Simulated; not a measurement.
# Formation energy and levels of the vacancy V_Si in ThSiO4 (I4_1/amd), part 2 of 3

Charge states of V_Si in ThSiO4 (I4_1/amd), set against the band edges. Model: a cell of 48 host atoms with 1 Si taken out.

Place-levels on PBEsol runs: charge-transition levels and formation energies with image-charge correction and potential alignment at the atomic sites.

So far: The structure; What was run first.

## 3. place-levels, PBEsol

A charged cell interacts with its images and the background, and its potential has another zero than the host's. place-levels removes the first by a point-charge model, screened by the static dielectric constant since the ions have relaxed around the charge, and the second by comparing potentials at atoms far from the defect.

The host is a run of the defect-free crystal in the same cutoffs, grids and k-points, so that basis and sampling errors cancel in part in the differences. Its band edges come from a run of the primitive cell that searches the zone for them. Chemical potentials are energies per atom of Si (diamond), run with the same functional and cutoff.

Input file levels.point.yaml:

```yaml
host:
  run: host.point.run
  levels_from: { run: edges.point.run }
states: [qm4.point.run, qm3_M1.point.run, qm2.point.run, qm2_M2.point.run, qm1_M1.point.run, qm1_M3.point.run, q0.point.run, q0_M2.point.run]
geometry_from:
  qm4.point.run: qm4.relax.run
  qm3_M1.point.run: qm3_M1.relax.run
  qm2.point.run: qm2.relax_smeared.run
  qm2_M2.point.run: qm2_M2.relax.run
  qm1_M1.point.run: qm1_M1.relax.run
  qm1_M3.point.run: qm1_M3.relax.run
  q0.point.run: q0.relax_smeared.run
  q0_M2.point.run: q0_M2.relax.run
  host.point.run: host.relax.run
chemical_potentials:
  Si:
    energy: -621.491642
    dataset: "<sha256 of the dataset>"
epsilon: [3.7, 3.7, 3.93]
static_epsilon: [13.47, 13.47, 11.97]
vertical:
  - { from: qm4.point.run, to: qm4.point_neutral.run }
  - { from: qm3_M1.point.run, to: qm3_M1.point_neutral.run }
  - { from: qm2.point.run, to: qm2.point_neutral.run }
  - { from: qm2_M2.point.run, to: qm2_M2.point_neutral.run }
  - { from: qm1_M1.point.run, to: qm1_M1.point_neutral.run }
  - { from: qm1_M3.point.run, to: qm1_M3.point_neutral.run }
```

Command:

```console
$ dft place-levels levels.point.yaml -- --threads 4 --pin off --max-ram 7536MiB
```

The program printed:

```text
[... repeated set-up lines and file paths are left out, and long positions are rounded to six places ...]
(0/-1) 0.155 eV above the valence edge, 4.825 eV under the conduction edge
(-1/-2) 0.602 eV above the valence edge, 4.378 eV under the conduction edge
(-2/-3) 1.050 eV above the valence edge, 3.930 eV under the conduction edge
(-3/-4) 1.140 eV above the valence edge, 3.840 eV under the conduction edge
formation energy of charge 0: +15.536 eV with the Fermi level at the valence edge
formation energy of charge -1: +15.691 eV with the Fermi level at the valence edge
formation energy of charge -2: +16.293 eV with the Fermi level at the valence edge
formation energy of charge -3: +17.343 eV with the Fermi level at the valence edge
formation energy of charge -4: +18.483 eV with the Fermi level at the valence edge
vertical -4 to 0: no energy, since no alignment is typed
  the change from vertical[0].from (qm4.point.run) to vertical[0].to (qm4.point_neutral.run): by its potential at epsilon [3.7, 3.7, 3.93] it stands at 0.500 0.500 0.500, with an rms radius of about 5.4 Å (3.1 3.1 3.1 Å across the planes of the cell's [...]
vertical -3 to 0: no energy, since no alignment is typed
  the change from vertical[1].from (qm3_M1.point.run) to vertical[1].to (qm3_M1.point_neutral.run): by its potential at epsilon [3.7, 3.7, 3.93] it stands at 0.500 0.499 0.500, with an rms radius of about 5.4 Å (3.2 3.2 3.0 Å across the planes of the cell's [...]
vertical -2 to 0: no energy, since no alignment is typed
  the change from vertical[2].from (qm2.point.run) to vertical[2].to (qm2.point_neutral.run): by its potential at epsilon [3.7, 3.7, 3.93] it stands at 0.499 0.500 0.501, with an rms radius of about 5.2 Å (3.0 3.0 3.0 Å across the planes of the cell's [...]
vertical -2 to 0: no energy, since no alignment is typed
  the change from vertical[3].from (qm2_M2.point.run) to vertical[3].to (qm2_M2.point_neutral.run): by its potential at epsilon [3.7, 3.7, 3.93] it stands at 0.502 0.500 0.499, with an rms radius of about 5.9 Å (3.4 3.4 3.4 Å across the planes of the cell's [...]
vertical -1 to 0: no energy, since no alignment is typed
  the change from vertical[4].from (qm1_M1.point.run) to vertical[4].to (qm1_M1.point_neutral.run): by its potential at epsilon [3.7, 3.7, 3.93] it stands at 0.816 0.845 0.180, with an rms radius of about 4.6 Å (2.7 2.7 2.7 Å across the planes of the cell's [...]
vertical -1 to 0: no energy, since no alignment is typed
  the change from vertical[5].from (qm1_M3.point.run) to vertical[5].to (qm1_M3.point_neutral.run): by its potential at epsilon [3.7, 3.7, 3.93] it stands at 0.997 0.998 0.003, with an rms radius of about 4.6 Å (2.7 2.7 2.7 Å across the planes of the cell's [...]
  edges by pbesol of host.levels_from (edges.point.run), its mesh sampled to repeats of 35.67 Å (the valence edge +0.096 eV and the conduction edge +0.001 eV from those of the host's own run), gap 4.980 eV; the host is sampled to repeats of 9.52 Å
  the defect's cells are sampled to repeats of 9.52 Å, like sampling
  charge 0: +0.000 eV for its dipole among its images, +0.000 omitted
  charge -1: -126805.2284 eV with its correction of +0.559 eV, at epsilon [13.47, 13.47, 11.97], aligned at sites: -0.3723 eV, mean over 9 atomic sites at or beyond 4.76 Å from the defect at [0.5000, 0.5000, 0.5000], with +0.000000 for the charge's moments [...]
  charge -2: -126796.9911 eV with its correction of +1.289 eV, at epsilon [13.47, 13.47, 11.97], aligned at sites: -0.2720 eV, mean over 9 atomic sites at or beyond 4.76 Å from the defect at [0.5000, 0.5000, 0.5000], with +0.000000 for the charge's moments [...]
  charge -3: -126788.3063 eV with its correction of +2.076 eV, at epsilon [13.47, 13.47, 11.97], aligned at sites: -0.1334 eV, mean over 9 atomic sites at or beyond 4.76 Å from the defect at [0.5000, 0.5000, 0.5000], with +0.000000 for the charge's moments [...]
  states[1] (qm3_M1.point.run): levels filled in part (TS 0.005 eV): its energy is of no whole electron's
  charge -4: -126779.5309 eV with its correction of +2.895 eV, at epsilon [13.47, 13.47, 11.97], aligned at sites: +0.0212 eV, mean over 9 atomic sites at or beyond 4.76 Å from the defect at [0.5000, 0.5000, 0.5000], with +0.000000 for the charge's moments [...]
  charge 0: states[6] (q0.point.run) stands 0.162 eV higher, with a moment of 0.00 μB against 2.00
  charge -1: states[4] (qm1_M1.point.run) stands 0.139 eV higher, with a moment of 1.00 μB against 3.00
  states[4] (qm1_M1.point.run): levels filled in part (TS 0.001 eV): its energy is of no whole electron's
  charge -2: states[2] (qm2.point.run) stands 0.312 eV higher, with a moment of 0.00 μB against 2.00
  states[2] (qm2.point.run): levels filled in part (TS 0.028 eV): its energy is of no whole electron's
  of states[7] (q0_M2.point.run): its only k-point is the zone centre, where a defect's energies can be off by tenths of an eV or more: see "From the zone centre to a mesh" in the quickstart; [...]
  of states[5] (qm1_M3.point.run): it parts from the run at its places by a charge that spreads by about 2.7 Å along one vector (1.4 Å or more is wide), by its potential at epsilon [3.7, 3.7, 3.93], taken for that of held ions (one typed too small widens it), [...]
  of states[3] (qm2_M2.point.run): it parts from the run at its places by a charge that spreads by about 3.4 Å along one vector (1.4 Å or more is wide), by its potential at epsilon [3.7, 3.7, 3.93], taken for that of held ions (one typed too small widens it), [...]
  of states[1] (qm3_M1.point.run): it parts from the run at its places by a charge that spreads by about 3.2 Å along one vector (1.4 Å or more is wide), by its potential at epsilon [3.7, 3.7, 3.93], taken for that of held ions (one typed too small widens it), [...]
  of states[0] (qm4.point.run): it parts from the run at its places by a charge that spreads by about 3.1 Å along one vector (1.4 Å or more is wide), by its potential at epsilon [3.7, 3.7, 3.93], taken for that of held ions (one typed too small widens it), [...]
  of states[6] (q0.point.run): its only k-point is the zone centre, where a defect's energies can be off by tenths of an eV or more: see "From the zone centre to a mesh" in the quickstart; [...]
  of states[4] (qm1_M1.point.run): it parts from the run at its places by a charge that spreads by about 2.7 Å along one vector (1.4 Å or more is wide), by its potential at epsilon [3.7, 3.7, 3.93], taken for that of held ions (one typed too small widens it), [...]
  of states[2] (qm2.point.run): it parts from the run at its places by a charge that spreads by about 3 Å along one vector (1.4 Å or more is wide), by its potential at epsilon [3.7, 3.7, 3.93], taken for that of held ions (one typed too small widens it), [...]
  of vertical[0].from (qm4.point.run): its only k-point is the zone centre, where a defect's energies can be off by tenths of an eV or more: see "From the zone centre to a mesh" in the quickstart; [...]
  vertical[0].to (qm4.point_neutral.run): levels filled in part (TS 0.048 eV): its energy is of no whole electron's
  of vertical[0].to (qm4.point_neutral.run): its only k-point is the zone centre, where a defect's energies can be off by tenths of an eV or more: see "From the zone centre to a mesh" in the quickstart
  vertical[1].from (qm3_M1.point.run): levels filled in part (TS 0.005 eV): its energy is of no whole electron's
  of vertical[1].from (qm3_M1.point.run): its only k-point is the zone centre, where a defect's energies can be off by tenths of an eV or more: see "From the zone centre to a mesh" in the quickstart; stability_check_not_made; [...]
  vertical[1].to (qm3_M1.point_neutral.run): levels filled in part (TS 0.032 eV): its energy is of no whole electron's
  of vertical[1].to (qm3_M1.point_neutral.run): its only k-point is the zone centre, where a defect's energies can be off by tenths of an eV or more: see "From the zone centre to a mesh" in the quickstart
  vertical[2].from (qm2.point.run): levels filled in part (TS 0.028 eV): its energy is of no whole electron's
  of vertical[2].from (qm2.point.run): its only k-point is the zone centre, where a defect's energies can be off by tenths of an eV or more: see "From the zone centre to a mesh" in the quickstart; [...]
  vertical[2].to (qm2.point_neutral.run): levels filled in part (TS 0.015 eV): its energy is of no whole electron's
  of vertical[2].to (qm2.point_neutral.run): its only k-point is the zone centre, where a defect's energies can be off by tenths of an eV or more: see "From the zone centre to a mesh" in the quickstart
  of vertical[3].from (qm2_M2.point.run): its only k-point is the zone centre, where a defect's energies can be off by tenths of an eV or more: see "From the zone centre to a mesh" in the quickstart; stability_check_not_made; [...]
  vertical[3].to (qm2_M2.point_neutral.run): levels filled in part (TS 0.013 eV): its energy is of no whole electron's
  of vertical[3].to (qm2_M2.point_neutral.run): its only k-point is the zone centre, where a defect's energies can be off by tenths of an eV or more: see "From the zone centre to a mesh" in the quickstart
  vertical[4].from (qm1_M1.point.run): levels filled in part (TS 0.001 eV): its energy is of no whole electron's
  of vertical[4].from (qm1_M1.point.run): its only k-point is the zone centre, where a defect's energies can be off by tenths of an eV or more: see "From the zone centre to a mesh" in the quickstart; stability_check_not_made; [...]
  vertical[4].to (qm1_M1.point_neutral.run): levels filled in part (TS 0.022 eV): its energy is of no whole electron's
  of vertical[4].to (qm1_M1.point_neutral.run): its only k-point is the zone centre, where a defect's energies can be off by tenths of an eV or more: see "From the zone centre to a mesh" in the quickstart
  of vertical[5].from (qm1_M3.point.run): its only k-point is the zone centre, where a defect's energies can be off by tenths of an eV or more: see "From the zone centre to a mesh" in the quickstart; stability_check_not_made; [...]
  vertical[5].to (qm1_M3.point_neutral.run): levels filled in part (TS 0.022 eV): its energy is of no whole electron's
  of vertical[5].to (qm1_M3.point_neutral.run): its only k-point is the zone centre, where a defect's energies can be off by tenths of an eV or more: see "From the zone centre to a mesh" in the quickstart
```

Run time: 0.61 s. Hardware: 4 threads of Arm Neoverse V2, shared host.

Under PBEsol the gap is 4.98 eV, (0/−1) 0.16, (−1/−2) 0.60, (−2/−3) 1.05, (−3/−4) 1.14 eV.

Levels between the charges placed, in eV above the valence top:

|  | gap (eV) | (0/−1) | (−1/−2) | (−2/−3) | (−3/−4) |
| --- | --- | --- | --- | --- | --- |
| PBEsol | 4.98 | 0.16 | 0.60 | 1.05 | 1.14 |

Corrections by state:

| charge | moment (μB) | image terms and alignment (eV) | band filling (eV) | ε used | over the lowest of its charge, as the program ranks them, band filling apart (eV) |
| --- | --- | --- | --- | --- | --- |
| 0 | 2.0 | 0.000 | - | - | 0.000 |
| −1 | 3.0 | 0.559 | - | principal values (11.97, 13.47, 13.47) | 0.000 |
| −2 | 2.0 | 1.289 | - | principal values (11.97, 13.47, 13.47) | 0.000 |
| −3 | 1.0 | 2.076 | - | principal values (11.97, 13.47, 13.47) | 0.000 |
| −4 | 0.0 | 2.895 | - | principal values (11.97, 13.47, 13.47) | 0.000 |
| 0 | 0.0 | 0.000 | - | - | 0.162 |
| −1 | 1.0 | 0.591 | - | principal values (11.97, 13.47, 13.47) | 0.139 |
| −2 | 0.0 | 1.343 | - | principal values (11.97, 13.47, 13.47) | 0.312 |

The charged structures listed were also run neutral, and place-levels reads from each pair, by the potential or the spins, how wide the charge is by which they differ; that can be the carrier of either run.

| charge | rms radius (Å) | spread where it is widest against the cell (Å) | wide from (Å) | reading |
| --- | --- | --- | --- | --- |
| −1 | 4.6 | 2.69 | 1.36 | wide |
| −2 | 5.9 | 3.43 | 1.36 | wide |
| −3 | 5.4 | 3.18 | 1.36 | wide |
| −4 | 5.4 | 3.10 | 1.36 | wide |

The neutral runs of these pairs need not share the spin of the lowest neutral state, and very wide values only mean spread over the cell.

From the program's caveats on the states, each cut to its opening words:

- charge 0 (2 μB), −1 (3 μB), −2 (2 μB), −3 (1 μB), −4, 0, −1 (1 μB), −2: its only k-point is the zone centre, where a defect's energies can be off by tenths of an eV or more
- charge 0 (2 μB), −1 (3 μB), −2 (2 μB), −3 (1 μB), −4, 0, −1 (1 μB), −2: its alignment with the host at atomic sites is doubtful: the cell is too small to show whether the defect's potential has decayed: take a larger one
- charge 0 (2 μB), −1 (3 μB), −2 (2 μB), −3 (1 μB), −1 (1 μB): flagged: stability check not made
- charge −1 (3 μB), −1 (1 μB): it parts from the run at its places by a charge that spreads by about 2.7 Å along one vector (1.4 Å or more is wide), by its potential at epsilon [3.7, 3.7, [...]
- charge −2 (2 μB): it parts from the run at its places by a charge that spreads by about 3.4 Å along one vector (1.4 Å or more is wide), by its potential at epsilon [3.7, 3.7, [...]
- charge −3 (1 μB): it parts from the run at its places by a charge that spreads by about 3.2 Å along one vector (1.4 Å or more is wide), by its potential at epsilon [3.7, 3.7, [...]
- charge −4: it parts from the run at its places by a charge that spreads by about 3.1 Å along one vector (1.4 Å or more is wide), by its potential at epsilon [3.7, 3.7, [...]
- charge −2: it parts from the run at its places by a charge that spreads by about 3 Å along one vector (1.4 Å or more is wide), by its potential at epsilon [3.7, 3.7, [...]

Chemical potentials of the elements' reference phases, run alike. Formation energies (elemental references), with the Fermi level at the valence top and at the conduction bottom (gap 4.98 eV):

| charge | at valence top (eV) | at conduction bottom (eV) | correction included (eV) |
| --- | --- | --- | --- |
| 0 | 15.54 | 15.54 | 0.00 |
| −1 | 15.69 | 10.71 | 0.56 |
| −2 | 16.29 | 6.33 | 1.29 |
| −3 | 17.34 | 2.40 | 2.08 |
| −4 | 18.48 | -1.44 | 2.90 |

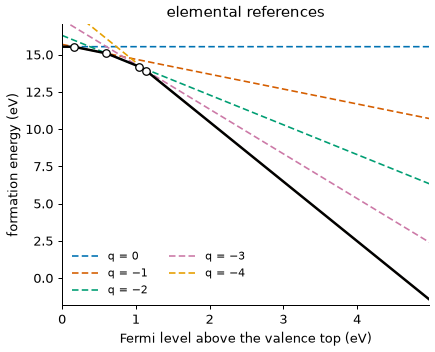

Formation energy against Fermi level; the thick line follows the lowest charge state and circles mark the transition levels.

Charge transition levels, in eV, zero at the valence-band top of the host:

|  | conduction bottom | valence top |
| --- | --- | --- |
| V_Si | 4.98 | 0.00 |

|  | level | energy (eV) |
| --- | --- | --- |
| V_Si | (0/−1) | 0.16 |
| V_Si | (−1/−2) | 0.60 |
| V_Si | (−2/−3) | 1.05 |
| V_Si | (−3/−4) | 1.14 |

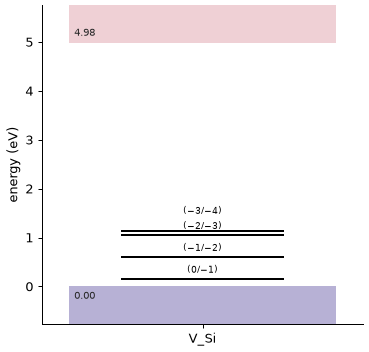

Charge transition levels. Shaded: valence and conduction bands.

(Part 2 of 3 ends here.)

[Logs are printed without paths, hosts, clocks, repeated set-up lines and the standing remarks that a program may print on its own settings, such as how far it seeks lower states.]

[Hosts, paths, dates, database ids (printed as entryN), source tags and the programs' standing remarks are cut or masked in the printed files.]

[Where a table of states has a column of steps, it counts the stored structures, which are thinned; the runs took as many ionic steps or more.]

[A defect's name tells the site on which it was built; relaxed atoms can leave that site.]

[For some hosts the program warned that the k-mesh of the response run may be too coarse for force constants and the static dielectric constant; such warnings are not shown here.]
